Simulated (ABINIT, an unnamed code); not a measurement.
## Aluminum: heat capacity C_V against temperature, fitted and tested on a withheld row

System: Aluminum, 1 Al in the cell, space group Fm-3m. Cell as run: a = 2.856, b = 2.856, c = 2.856 Å, angles 60.0, 60.0, 60.0°, 1 atoms.

Method: DFT PBE, scalar-relativistic, plane waves, PseudoDojo norm-conserving pseudopotentials (ABINIT 10.8.3). Settings shared by all rows: cutoff 16 Ha, 12×12×12 k-mesh, nonlocal form Legendre, Gaussian occupations, smearing width 0.01 Ha, 6×6×6 q-mesh, DOS mesh 19×19×19. λ is 0.53 by tetrahedra on the dense mesh and 0.44 by the unnamed code's sums without a broadening; neither is converged in the meshes. These are harmonic frequencies at zero temperature: anharmonic shifts and linewidths and thermal expansion are left out. The cutoff lies under the value recommended for these files.

Harmonic thermodynamic functions per atom, summed over the density of states scaled to three modes an atom; melting is ignored.

The table, with one value held back:

```tsv
temperature (K)	heat capacity C_V (J/mol-atom/K)
0	0.00
50	3.66
100	12.67
200	20.53
300	22.82
400	23.71
500	24.14
600	?
700	24.53
800	24.63
900	24.69
1000	24.74
```

Q: Choose a law, fit it, and give the withheld heat capacity C_V (temperature = 600 K).

**Law.** At high temperature the harmonic heat capacity approaches 3R as C_V = 3R (1 − Θ²/20T² + b/T⁴), a parabola in 1/T², with Θ the second-moment Debye temperature. Only rows above 0.85 × 3R are used. In symbols, C_V = c0 + c1 w + c2 w², w = 10⁴/T², with heat capacity C_V in J/mol-atom/K.

**Fit.** Least squares on 7 rows gives c0 = 24.9451, c1 = -20.6161 and c2 = 13.4233.

```tsv
temperature (K)	w	computed	fit	computed − fit
300	0.11111	22.82	22.820	0.000
400	0.0625	23.71	23.709	0.001
500	0.04	24.14	24.142	-0.002
700	0.020408	24.53	24.530	0.000
800	0.015625	24.63	24.626	0.004
900	0.012346	24.69	24.693	-0.003
1000	0.01	24.74	24.740	0.000
```

The intercept, 24.95, stands against 3R = 24.94 J/(mol K). From the linear term, Θ = √(−20 × 10⁴ c1 / c0) = 407 K.

**Prediction.** At temperature = 600 K, w = 0.027778, so the law predicts 24.383 J/mol-atom/K. The computed value is 24.38 J/mol-atom/K, within one unit of its last digit of the prediction. The row lies between fitted rows, so this is an interpolation. The miss is of the size of the rounding of the printed values.

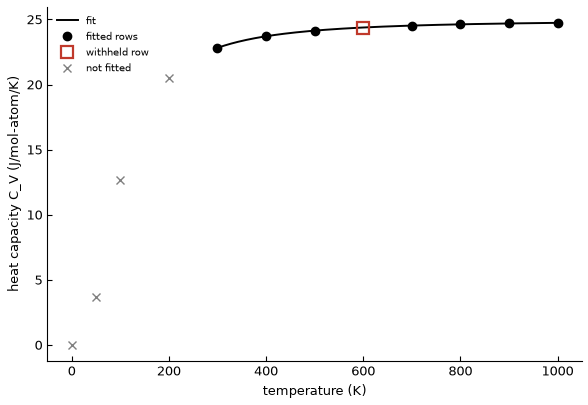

The rows, the fitted law and the withheld row.

Wall times in the study that this comes from, which may hold more runs than are used here (ABINIT, PBE, Al, 1 atom, k-mesh 12×12×12, cutoff 16 Ha), on shared hosts:

| run | q-mesh | hardware | wall time |
| --- | --- | --- | --- |
| single point | – | 4 MPI ranks of Intel Xeon Platinum 8375C at 2.90GHz (Ice Lake) | 2.5 s |
| phonons by linear response | 6×6×6 | 4 MPI ranks of Intel Xeon Platinum 8375C at 2.90GHz (Ice Lake) | 6.9 min |
| phonon density of states | 6×6×6 | 1 thread of Intel Xeon Platinum 8375C at 2.90GHz (Ice Lake) | 0.87 s |

Each time is that of one step. Some steps read the files of earlier runs, which need not all be listed here.

[Host names and launcher messages were left out of these logs when they were recorded.]

[Logs are printed without paths, hosts, clocks, repeated set-up lines and the standing remarks that a program may print on its own settings, such as how far it seeks lower states.]

[Hosts, paths, dates, database ids (printed as entryN), source tags and the programs' standing remarks are cut or masked in the printed files.]
